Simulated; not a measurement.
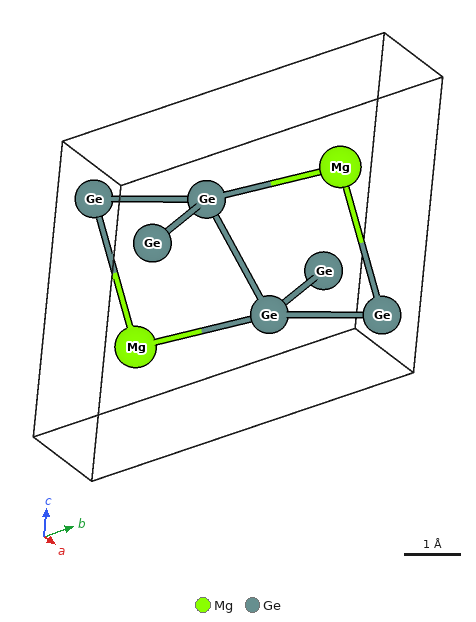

Figure 1. The structure as given in the input (ball-and-stick view of the reduced cell, seen slightly off an axis). Near neighbours in the crystal (not all of them lie inside the picture): Mg has 6 Ge at 2.88 to 2.89 Å; Ge has 3 Ge at 2.49 Å and 3 Mg at 2.88 to 2.89 Å.

MgGe2: geometry relaxation (part 1 of 2)

The run: geometry relaxation of MgGe2 (6 atoms in the cell). Method and program: DFT r2SCAN, scalar-relativistic, plane waves, PAW, no spin polarisation.

The structure derives from a Materials Project entry. It belongs to a series of runs on one base structure; here: structure listed in a database for this formula (C2/m, No. 12).

Input
```yaml
crystal:
  lattice:
    - [5.8624920526, -1.9170766034, -0.1815121688]
    - [5.8624920526, 1.9170766034, -0.1815121688]
    - [-3.6138439349, 0.0, 5.5949360853]
  atoms:
    - { symbol: Mg, position: [0.250062698, 0.250062698, 0.7500868894] }
    - { symbol: Mg, position: [0.749937302, 0.749937302, 0.2499131106] }
    - { symbol: Ge, position: [0.0588807524, 0.0588807524, -0.1076154192] }
    - { symbol: Ge, position: [0.9411192476, 0.9411192476, 1.1076154192] }
    - { symbol: Ge, position: [0.4409569503, 0.4409569503, 0.6073729506] }
    - { symbol: Ge, position: [0.5590430497, 0.5590430497, 0.3926270494] }
basis:
  ecutwfc: 500
kpoints:
  mp_grid: { grid: [10, 10, 8] }
hamiltonian:
  xc: r2scan
scf:
  occupations: { method: gaussian, width: 0.1 }
output:
  forces: true
  stress: true
  eigenvalues: true
relax:
  adjacent_minimum: "off"
  f_tol: 0.01
  max_steps: 80
  cell: { stress_tol: 0.05 }
```

Command:
```bash
dft run input.yaml --threads 4 --pin off --max-ram 10240MiB --backend cpu --events-out ev --progress --plain --runs-dir out
```

What the program printed
```
Engine: dft, aarch64-unknown-linux-gnu
Pseudopotentials: kind: paw
Pseudopotential: Mg, paw, valence charge 10, recommended cutoff 500 eV (meta_gga), Mg.paw
Pseudopotential: Ge, paw, valence charge 14, recommended cutoff 500 eV (meta_gga), Ge.paw
Functional definition: r2SCAN
  parameter k0 = 0.174
  parameter k1 = 0.065
  parameter a1 = 4.9479
  exchange = r2scan_x(k0 = k0, k1 = k1, a1 = a1)
  correlation = r2scan_c
Crystal: 6 atoms, lattice volume = 123.246 Å³
Basis set: ecut = 500 eV, 3103 PW (Γ), exchange–correlation on 192×192×200 points (64 copies of the dense FFT grid, shifted against one another)
Bands: 46, of which v1, the nominal top of the filled ones, is band 38 counted from 1 (37 counted from 0)
Symmetry: 4 space group operations
Space group: C2/m (ITA 12), of the structure as read, at distance tolerance 5.0e-5 Å
k-points: 227 of 800
Non-local potential: Mg, projectors of the file, l = 0: 3, l = 1: 2, l = 2: 1
Non-local potential: Ge, projectors of the file, l = 0: 2, l = 1: 2, l = 2: 3, l = 3: 1
PAW form: soft (Blöchl's): semilocal exchange-correlation on the pseudo side does not see the compensation charge
PAW frozen core: Mg, regenerated for the run's functional (the file was generated under x = pbe(κ = 0.804, μ = 0.2195149727645171), c = pbe(β = 0.06672455060314922))
PAW frozen core: Ge, regenerated for the run's functional (the file was generated under x = pbe(κ = 0.804, μ = 0.2195149727645171), c = pbe(β = 0.06672455060314922))
PAW one-centre angular grid: Mg, 302 points (default); XC on 224 Gauss nodes
PAW one-centre angular grid: Ge, 590 points (default); XC on 160 Gauss nodes
Initial density: superposition of atomic densities (neutral atoms: chi_scale 0, normalization atom), corrected by the library's trained network
Initial wavefunctions: pseudopotential atomic-orbital guess
Functional: x = r2scan, c = r2scan; τ floored in thin density (d = 2e-4 eV/Å³)
SCF iter   1: F=—  HF=-21064.250249 eV  |F-HF|=—  |Δ(HF+E_count)|=         —  Δρ=6.72e-3  dr2=3.35e-2  dr2_τ=9.55e-3  ethr=1.77e-3  ⟨swp⟩=6.3  Hψ=38064  notcnv=0  defer=17
preconditioner: auto → Kerker (q_TF=auto, 2.517 Å⁻¹)  [metal: Δε(μ)=0.027 eV  Ē_g=21.961 eV  σ=0.100 eV  W_gap=0.15  n_scr=32 (ndim 8)  ℏωp=25.9 eV  f_vac=0.000  D(μ)=1.02/eV (n_scr^D=4)]
SCF iter   2: F=—  HF=-21064.324999 eV  |F-HF|=—  |Δ(HF+E_count)|=   7.48e-2  Δρ=3.22e-3  dr2=1.88e-2  dr2_τ=1.46e-4  ethr=4.41e-5  ⟨swp⟩=2.0  Hψ=22267  notcnv=0  defer=433
SCF iter   3: F=—  HF=-21064.326110 eV  |F-HF|=—  |Δ(HF+E_count)|=   1.11e-3  Δρ=2.04e-3  dr2=1.04e-2  dr2_τ=6.43e-5  ethr=2.47e-5  ⟨swp⟩=1.0  Hψ=10009  notcnv=0  defer=433
SCF iter   4: F=—  HF=-21064.325551 eV  |F-HF|=—  |Δ(HF+E_count)|=   5.59e-4  Δρ=5.51e-4  dr2=8.20e-4  dr2_τ=3.05e-6  ethr=1.37e-5  ⟨swp⟩=2.0  Hψ=11888  notcnv=0  defer=433
SCF iter   5: F=—  HF=-21064.325389 eV  |F-HF|=—  |Δ(HF+E_count)|=   1.63e-4  Δρ=2.03e-4  dr2=7.91e-5  dr2_τ=3.77e-7  ethr=1.08e-6  ⟨swp⟩=2.0  Hψ=16824  notcnv=0  defer=433
SCF iter   6: F=—  HF=-21064.325332 eV  |F-HF|=—  |Δ(HF+E_count)|=   5.62e-5  Δρ=5.68e-5  dr2=5.96e-6  dr2_τ=3.48e-8  ethr=1.04e-7  ⟨swp⟩=2.0  Hψ=18663  notcnv=0  defer=433
SCF iter   7: F=—  HF=-21064.325334 eV  |F-HF|=—  |Δ(HF+E_count)|=   1.39e-6  Δρ=1.40e-5  dr2=3.57e-7  dr2_τ=5.75e-9  ethr=7.84e-9  ⟨swp⟩=2.0  Hψ=12281  notcnv=0  defer=433
SCF iter   8: F=-21064.325334 eV  HF=-21064.325334 eV  |F-HF|=1.08e-8  |Δ(HF+E_count)|=   2.27e-7  Δρ=4.29e-6  dr2=3.14e-8  dr2_τ=2.09e-10  ethr=1.32e-10  ⟨swp⟩=9.7  Hψ=44267  notcnv=0
SCF 1 converged in 8 iterations: F = -21064.325334 eV  dr2 = 3.14e-8
  greatest PAW one-centre occupation: 1.000 electrons in one spin orbital (limit 2), on the Mg atom at site 1 (counted from 0), in its partial waves of l = 0
relax step   1: F+E_penalty+E_count = -21064.32533403 eV  Δ(F+E_penalty+E_count) = +0.000e0 eV  max|allowed force component| = 1.017e-2 eV/Å  Δτ_max = 0.0000 Å  P = +0.006 GPa  Ω = 123.246 Å³  (8 SCF iters, dr2 threshold 1.00e-7 eV, accepted)
Crystal: 6 atoms, lattice volume = 123.202 Å³
Initial density: handed on by an earlier stage of this run
Initial wavefunctions: those handed on with the density
iter 1 solved again at ethr=7.05e-8 eV; its pass at ethr=3.10e-3 eV (dr2=5.36e-5 eV) is discarded
SCF iter   1: F=—  HF=-21064.325462 eV  |F-HF|=—  |Δ(HF+E_count)|=         —  Δρ=2.41e-4  dr2=5.79e-5  dr2_τ=1.07e-4  ethr=7.05e-8  ⟨swp⟩=3.2  Hψ=48731  notcnv=0
preconditioner: auto → Kerker (q_TF=auto, 2.517 Å⁻¹)  [metal: Δε(μ)=0.039 eV  Ē_g=21.786 eV  σ=0.100 eV  W_gap=0.21  n_scr=32 (ndim 8)  ℏωp=25.9 eV  f_vac=0.000  D(μ)=0.96/eV (n_scr^D=4)]
SCF iter   2: F=—  HF=-21064.325690 eV  |F-HF|=—  |Δ(HF+E_count)|=   2.28e-4  Δρ=1.68e-4  dr2=2.92e-5  dr2_τ=2.61e-7  ethr=7.05e-8  ⟨swp⟩=2.0  Hψ=19058  notcnv=0
SCF iter   3: F=—  HF=-21064.325698 eV  |F-HF|=—  |Δ(HF+E_count)|=   7.89e-6  Δρ=3.23e-5  dr2=1.98e-6  dr2_τ=3.95e-8  ethr=3.84e-8  ⟨swp⟩=2.0  Hψ=12712  notcnv=0
SCF iter   4: F=—  HF=-21064.325699 eV  |F-HF|=—  |Δ(HF+E_count)|=   1.09e-6  Δρ=2.21e-5  dr2=6.02e-7  dr2_τ=4.47e-9  ethr=2.60e-9  ⟨swp⟩=2.0  Hψ=12715  notcnv=0
SCF iter   5: F=—  HF=-21064.325699 eV  |F-HF|=—  |Δ(HF+E_count)|=   3.91e-7  Δρ=8.90e-6  dr2=1.23e-7  dr2_τ=8.90e-10  ethr=7.93e-10  ⟨swp⟩=2.0  Hψ=17116  notcnv=0
SCF iter   6: F=-21064.325699 eV  HF=-21064.325699 eV  |F-HF|=2.55e-9  |Δ(HF+E_count)|=   1.10e-8  Δρ=2.90e-6  dr2=1.47e-8  dr2_τ=1.44e-10  ethr=1.59e-10  ⟨swp⟩=4.7  Hψ=37585  notcnv=0
SCF 2 converged in 6 iterations: F = -21064.325699 eV  dr2 = 1.47e-8
relax step   2: F+E_penalty+E_count = -21064.32569923 eV  Δ(F+E_penalty+E_count) = -3.652e-4 eV  max|allowed force component| = 7.098e-3 eV/Å  Δτ_max = 0.0017 Å  P = -0.002 GPa  Ω = 123.202 Å³  energy of the carried Pulay correction = +1.281e-5 eV  (6 SCF iters, dr2 threshold 1.21e-7 eV, accepted)
Crystal: 6 atoms, lattice volume = 123.174 Å³
Basis set: ecut = 500 eV, 3099 PW (Γ), exchange–correlation on 192×192×200 points (64 copies of the dense FFT grid, shifted against one another)
iter 1 solved again at ethr=5.77e-9 eV; its pass at ethr=3.10e-3 eV (dr2=4.39e-6 eV) is discarded
SCF iter   1: F=—  HF=-21064.325728 eV  |F-HF|=—  |Δ(HF+E_count)|=         —  Δρ=6.66e-5  dr2=4.47e-6  dr2_τ=8.56e-6  ethr=5.77e-9  ⟨swp⟩=2.5  Hψ=44004  notcnv=0
preconditioner: auto → Kerker (q_TF=auto, 2.517 Å⁻¹)  [metal: Δε(μ)=0.033 eV  Ē_g=21.787 eV  σ=0.100 eV  W_gap=0.19  n_scr=32 (ndim 8)  ℏωp=25.9 eV  f_vac=0.000  D(μ)=0.97/eV (n_scr^D=4)]
SCF iter   2: F=—  HF=-21064.325743 eV  |F-HF|=—  |Δ(HF+E_count)|=   1.56e-5  Δρ=4.68e-5  dr2=2.41e-6  dr2_τ=1.51e-8  ethr=5.77e-9  ⟨swp⟩=2.9  Hψ=18507  notcnv=0
SCF iter   3: F=—  HF=-21064.325744 eV  |F-HF|=—  |Δ(HF+E_count)|=   2.95e-7  Δρ=1.07e-5  dr2=1.29e-7  dr2_τ=3.87e-9  ethr=3.18e-9  ⟨swp⟩=2.0  Hψ=12716  notcnv=0
SCF iter   4: F=—  HF=-21064.325744 eV  |F-HF|=—  |Δ(HF+E_count)|=   1.15e-7  Δρ=7.12e-6  dr2=5.99e-8  dr2_τ=3.62e-10  ethr=1.69e-10  ⟨swp⟩=2.0  Hψ=12866  notcnv=0
SCF iter   5: F=-21064.325744 eV  HF=-21064.325744 eV  |F-HF|=3.00e-9  |Δ(HF+E_count)|=   5.51e-8  Δρ=2.23e-6  dr2=6.67e-9  dr2_τ=8.34e-11  ethr=1.22e-11  ⟨swp⟩=3.2  Hψ=40835  notcnv=0
SCF 3 converged in 5 iterations: F = -21064.325744 eV  dr2 = 6.67e-9
relax step   3: F+E_penalty+E_count = -21064.32574374 eV  Δ(F+E_penalty+E_count) = -4.451e-5 eV  max|allowed force component| = 3.970e-4 eV/Å  Δτ_max = 0.0006 Å  P = +0.008 GPa  Ω = 123.174 Å³  energy of the carried Pulay correction = +2.076e-5 eV  (5 SCF iters, dr2 threshold 9.31e-9 eV, accepted)
Basis set: ecut = 500 eV, 3099 PW (Γ), exchange–correlation on 180×180×200 points (64 copies of the dense FFT grid, shifted against one another)
Initial wavefunctions: pseudopotential atomic-orbital guess (no wavefunctions were taken with the density)
iter 1 solved again at ethr=2.18e-8 eV; its pass at ethr=3.10e-3 eV (dr2=1.66e-5 eV) is discarded
SCF iter   1: F=—  HF=-21064.325762 eV  |F-HF|=—  |Δ(HF+E_count)|=         —  Δρ=2.59e-5  dr2=2.28e-8  dr2_τ=1.03e-8  ethr=2.18e-8  ⟨swp⟩=3.7  Hψ=66118  notcnv=0
preconditioner: auto → Kerker (q_TF=auto, 2.517 Å⁻¹)  [metal: Δε(μ)=0.033 eV  Ē_g=21.787 eV  σ=0.100 eV  W_gap=0.18  n_scr=32 (ndim 8)  ℏωp=25.9 eV  f_vac=0.000  D(μ)=0.97/eV (n_scr^D=4)]
SCF iter   2: F=—  HF=-21064.325721 eV  |F-HF|=—  |Δ(HF+E_count)|=   4.11e-5  Δρ=1.31e-5  dr2=7.67e-9  dr2_τ=3.05e-8  ethr=2.99e-11  ⟨swp⟩=2.4  Hψ=19792  notcnv=0
SCF iter   3: F=—  HF=-21064.325725 eV  |F-HF|=—  |Δ(HF+E_count)|=   4.11e-6  Δρ=1.08e-6  dr2=1.10e-9  dr2_τ=1.20e-10  ethr=1.01e-11  ⟨swp⟩=2.0  Hψ=18079  notcnv=0
SCF iter   4: F=—  HF=-21064.325725 eV  |F-HF|=—  |Δ(HF+E_count)|=   1.14e-8  Δρ=6.13e-7  dr2=3.97e-10  dr2_τ=3.95e-11  ethr=1.45e-12  ⟨swp⟩=2.0  Hψ=17163  notcnv=0
SCF iter   5: F=-21064.325725 eV  HF=-21064.325725 eV  |F-HF|=4.73e-11  |Δ(HF+E_count)|=   5.36e-9  Δρ=1.74e-7  dr2=4.14e-11  dr2_τ=1.40e-12  ethr=1.00e-12  ⟨swp⟩=3.6  Hψ=41150  notcnv=0
SCF 4 converged in 5 iterations: F = -21064.325725 eV  dr2 = 4.14e-11
relax step   4: F+E_penalty+E_count = -21064.32572471 eV  Δ(F+E_penalty+E_count) = +1.903e-5 eV  max|allowed force component| = 4.017e-4 eV/Å  Δτ_max = 0.0000 Å  P = +0.008 GPa  Ω = 123.174 Å³  stress off target by 1.81e-2 GPa  SCF on the basis re-selected at this cell (its energy is not comparable with the rows above)  (5 SCF iters)
```

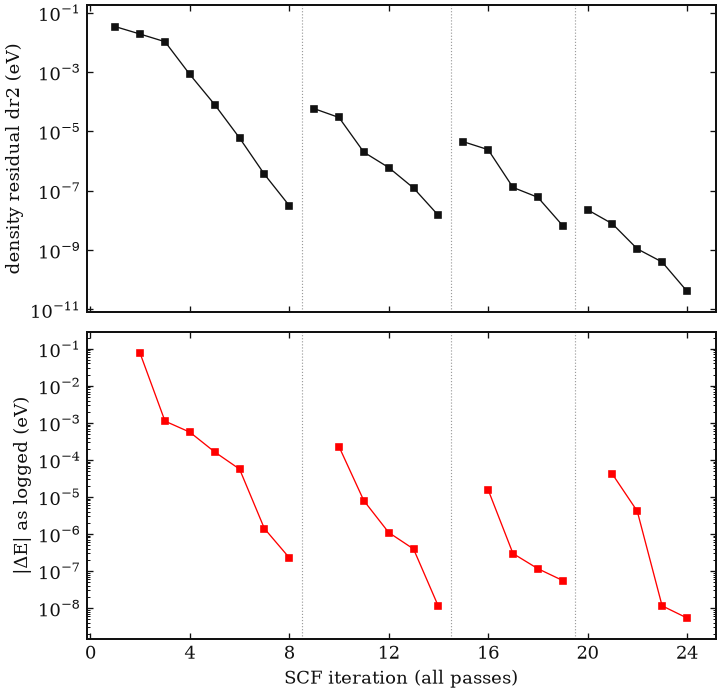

Figure 2. Convergence of the self-consistent field: density residual dr2 and size of the energy change against the SCF iteration. The dotted lines part the SCF passes of the relaxation: geometry steps, rejected trials and re-solves on a re-selected basis. The passes take 8, 6, 5 and 5 iterations.

The r2SCAN cell relaxation behind this (6 atoms in its input) took 2.3 min on 4 threads of Arm Neoverse V1, with a peak memory of 1.7 GiB. The host was shared, and the program was a development build.
